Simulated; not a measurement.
# Neighbours in TlInSe₂, shell by shell

TlInSe₂ in the tetragonal space group I4/mcm, a = 7.987 Å and c = 6.812 Å. Cell and atoms were relaxed with PBEsol.

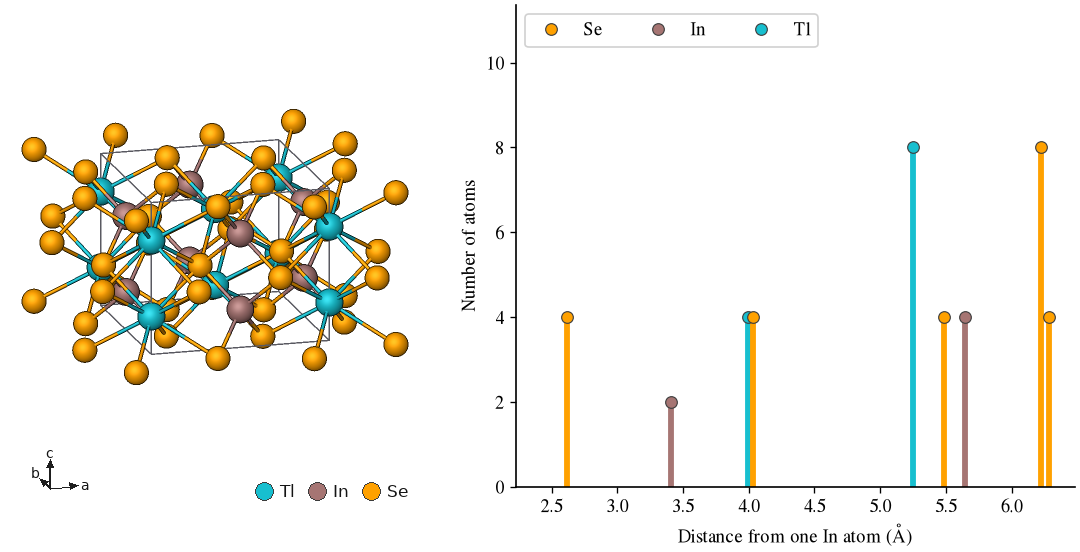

Counting outward from one In, the atoms come in shells: 4 Se at 2.62 Å, 2 In at 3.41 Å, 4 Tl at 3.99 Å and 4 Se at 4.03 Å. These are the distances at which a pair distribution function of the crystal peaks. The nearest other In atoms lie 3.41 Å away, 1.30 times as far as the first shell.

| distance (Å) | element | atoms |
| --- | --- | --- |
| 2.620 | Se | 4 |
| 3.406 | In | 2 |
| 3.993 | Tl | 4 |
| 4.034 | Se | 4 |
| 5.249 | Tl | 8 |
| 5.483 | Se | 4 |
| 5.647 | In | 4 |
| 6.225 | Se | 8 |
| 6.283 | Se | 4 |

Whether TlInSe₂ takes this structure at room conditions isn't tested here.

Measured cost: 2.8 min on 1 thread of Arm Neoverse N1, shared host (cell relaxation, PBEsol, TlInSe2, 8 atoms, k-mesh 5×5×5, cutoff 420 eV).
